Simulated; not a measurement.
# Bands by layer and vacuum level of monolayer SiS2, strain +4 %, part 3 of 3

Aim: the bands that angle-resolved photoemission would see on monolayer SiS2, strain +4 %, and the vacuum level.

DFT, PBEsol, plane-wave PAW, scalar-relativistic; PAW set soft_1.

So far, gap on the k-mesh (eV): step 2 (relaxation) 3.37.

### 3. Layer-resolved bands, DOS and potential (continued)

Window up to 6.6 eV. Shell moments, by row:

| element | shell | occupied states an atom | centre of occupied part (eV) | rms width of occupied part (eV) | centre up to the window's top (eV) | rms width up to the window's top (eV) |
| --- | --- | --- | --- | --- | --- | --- |
| S | 3s | 1.698 | -10.42 | 3.448 | -8.803 | 5.751 |
| S | 3p | 4.5 | -2.258 | 2.211 | -0.9548 | 3.454 |
| Si | 3s | 1.116 | -9.136 | 3.712 | -3.909 | 7.214 |
| Si | 3p | 2.221 | -6.238 | 4.196 | -0.4524 | 6.468 |

Shapes are the site's partial DOS without matrix elements, which overweights lines from ligand s bands. Emission peaks, by row:

| line | energy (eV) | height (%) |
| --- | --- | --- |
| S K-beta | -3.462 | 43.81 |
| S K-beta | -0.5117 | 100 |
| S K-beta, E along x | -3.462 | 56.65 |
| S K-beta, E along x | -1.412 | 76.58 |
| S K-beta, E along x | -0.5117 | 76.62 |
| S K-beta, E along y | -6.662 | 14.6 |
| S K-beta, E along y | -3.412 | 40.8 |
| S K-beta, E along y | -0.4617 | 125.2 |
| S K-beta, E along z | -4.012 | 36.78 |
| S K-beta, E along z | -1.412 | 118.6 |
| S L2,3 | -11.66 | 100 |
| S L2,3 | -5.312 | 20.5 |
| S L2,3 | -4.212 | 12.67 |
| Si K-beta | -11.71 | 55.7 |
| Si K-beta | -3.612 | 100 |
| Si K-beta | -2.262 | 56.31 |
| Si K-beta, E along x | -11.81 | 57.72 |
| Si K-beta, E along x | -3.812 | 93.86 |
| Si K-beta, E along x | -2.162 | 47.66 |
| Si K-beta, E along y | -11.71 | 48.64 |
| Si K-beta, E along y | -3.362 | 110.9 |
| Si K-beta, E along z | -11.61 | 61.66 |
| Si K-beta, E along z | -3.762 | 105.1 |
| Si K-beta, E along z | -1.862 | 49.21 |
| Si L2,3 | -13.61 | 84.66 |
| Si L2,3 | -6.812 | 100 |
| Si L2,3 | -5.462 | 77.64 |
| Si L2,3 | -3.612 | 16.84 |
| Si L2,3 | -2.312 | 9.96 |
| Si L2,3 | -0.6117 | 5.045 |

Broadened DOS, unweighted empty DOS against E, zero at the valence-band maximum; read off at these points:

| E (eV) | broadened DOS, unweighted empty DOS (states/eV/cell) |
| --- | --- |
| 2.500 | 7.0e-4 |
| 2.750 | 0.0229 |
| 3.000 | 0.353 |
| 3.250 | 1.93 |
| 3.500 | 4.87 |
| 3.750 | 7.68 |
| 3.963 | 9.43 |
| 4.000 | 9.42 |
| 4.250 | 7.75 |
| 4.500 | 5.89 |
| 4.750 | 5.76 |
| 5.000 | 7.48 |
| 5.250 | 10.3 |
| 5.363 | 10.8 |
| 5.500 | 10.6 |
| 5.750 | 10.2 |

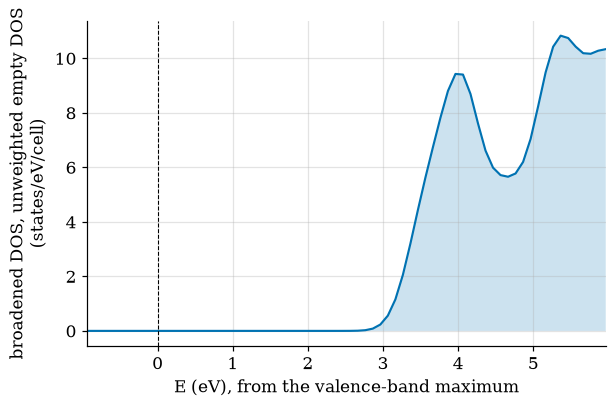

Broadened DOS, unweighted empty DOS, plotted against E.

The spectra weight each projected shell by its atomic cross section (Dirac–Hartree–Slater) and angular factor, for unpolarised light with the analyser at 45° from the beam. Broadening, on top of any smearing of the DOS itself: a Gaussian of 0.45 eV and a Lorentzian of 0.05 eV plus 0.08 times the binding energy (full widths), Fermi edge at 300 K. Each atom is damped by exp[−depth/(λ cos θ)], θ = 0° from the normal, λ from the universal curve. Curves are cut 10 eV under the photon energy, above any shell that the free atom's threshold puts out of reach, or at the lower edge of the window: 10.5 eV at 21.2 eV, 15.8 eV at 150 eV, 15.8 eV at 250 eV, 15.8 eV at 1486.7 eV and 15.8 eV at 9251.7 eV. Dipole terms alone, which is rough above 3 keV; no background, satellites or final-state effects.

Share of each shell in the spectrum's area (%), by photon energy:

| shell | 21.2 eV | 150 eV | 250 eV | 1486.7 eV | 9251.7 eV |
| --- | --- | --- | --- | --- | --- |
| S 3s | 0.0 | 21.8 | 24.9 | 48.9 | 74.9 |
| S 3p | 96.6 | 66.2 | 63.3 | 39.0 | 12.6 |
| Si 3s | 0.8 | 4.3 | 4.9 | 8.7 | 11.6 |
| Si 3p | 2.6 | 7.7 | 6.9 | 3.4 | 0.9 |

Regions along c: top from 10.3 to 14.4 Å, middle from 8.4 to 9.6 Å. The top region's edge passes close to a layer, so the weights are only a guide.

States with weight above 0.08 nearest the zero at X of the zone, within the window kept, -6.3 to 7.2 eV (levels that the program groups as degenerate share a row):

| E (eV) | weight, total | weight, top | weight, middle |
| --- | --- | --- | --- |
| -3.69 | 2.00 | 0.47 | 0.36 |
| -3.41 | 2.00 | 0.41 | 0.39 |
| -2.49 | 2.00 | 0.50 | 0.40 |
| -1.64 | 2.00 | 0.59 | 0.36 |
| -1.33 | 2.00 | 0.55 | 0.31 |
| -1.15 | 2.00 | 0.50 | 0.23 |
| -0.71 | 2.00 | 0.51 | 0.23 |
| -0.61 | 2.00 | 0.52 | 0.24 |
| -0.08 | 2.00 | 0.56 | 0.23 |
| 4.01 | 2.00 | 0.48 | 0.61 |

States with weight above 0.08 nearest the zero at Y of the zone, within the window kept, -6.3 to 7.2 eV (levels that the program groups as degenerate share a row):

| E (eV) | weight, total | weight, top | weight, middle |
| --- | --- | --- | --- |
| -3.58 | 2.00 | 0.37 | 0.48 |
| -3.03 | 2.00 | 0.44 | 0.40 |
| -2.29 | 2.00 | 0.48 | 0.39 |
| -1.97 | 2.00 | 0.50 | 0.24 |
| -1.52 | 2.00 | 0.57 | 0.23 |
| -1.43 | 2.00 | 0.55 | 0.34 |
| -0.57 | 2.00 | 0.54 | 0.33 |
| -0.21 | 2.00 | 0.54 | 0.14 |
| -0.20 | 2.00 | 0.54 | 0.23 |
| 3.37 | 2.00 | 0.37 | 0.51 |

States with weight above 0.08 nearest the zero at S of the zone, within the window kept, -6.3 to 7.2 eV (levels that the program groups as degenerate share a row):

| E (eV) | weight, total | weight, top | weight, middle |
| --- | --- | --- | --- |
| -3.54 | 2.00 | 0.40 | 0.46 |
| -3.38 | 2.00 | 0.42 | 0.48 |
| -2.23 | 2.00 | 0.45 | 0.31 |
| -1.98 | 2.00 | 0.52 | 0.28 |
| -1.65 | 2.00 | 0.61 | 0.26 |
| -1.11 | 2.00 | 0.55 | 0.35 |
| -0.73 | 2.00 | 0.55 | 0.23 |
| -0.32 | 2.00 | 0.51 | 0.22 |
| 0.00 | 2.00 | 0.55 | 0.21 |
| 3.89 | 2.00 | 0.45 | 0.38 |

The largest force component on a free atom is 0.030 eV/Å, a little over the usual target of 0.03 eV/Å.

### 4. Results

```json
{"ionisation potential": "6.66 eV", "electron affinity (Kohn–Sham)": "3.37 eV"}
```

What this shows: The valence top of monolayer SiS2, strain +4 % lies 6.66 eV below the vacuum and the lowest empty level 3.37 eV. At 21.2 eV the valence spectrum has its highest listed peaks within 10.1 eV at 0.4 eV (S 3p), 1.5 eV (S 3p) and 3.5 eV (S 3p). At 1486.7 eV the valence spectrum has its highest listed peaks within 13 eV at 0.4 eV (S 3p), 1.5 eV (S 3p), 3.6 eV (S 3p), 5.3 eV (S 3s) and 11.7 eV (S 3s). The shell named is the one with most of the intensity, cross sections included, not always the one with most states there. In the main run, from 1486.7 eV towards hard X-rays the S 3s share grows by 26 points, as its cross section falls more slowly with photon energy than those of the shells it gains on. The structure comes from a computed Materials Project entry, not from a measurement. The strain counts from the parent's lattice, not from this functional's own. Where the k-mesh misses a band edge that the path finds, ionisation potential and affinity are moved to the path's edges (step: bands). The spectra rest on a 4×4×1 mesh, so closely spaced maxima can be ripples of the mesh. The affinity uses the Kohn–Sham gap, which is too small, so the true affinity is lower and the true ionisation potential usually higher.

Wall times of the underlying runs (SiS2, 12 atoms, k-mesh 4×4×1, cutoff 420 eV), all on 4 threads of Arm Neoverse V2, shared host:

| run | level | wall time |
| --- | --- | --- |
| relaxation of atoms | PBEsol+D3(BJ) | 23 s |
| SCF, states at listed k-points and DOS | PBEsol | 37 s |

[Logs are printed without paths, hosts, clocks, repeated set-up lines and the standing remarks that a program may print on its own settings, such as how far it seeks lower states.]

[Hosts, paths, dates, database ids (printed as entryN), source tags and the programs' standing remarks are cut or masked in the printed files.]

[Maps of the electrostatic potential energy from the program leave out the sawtooth potential of an applied field or a dipole correction, so their vacuum need not be flat; work functions include it.]
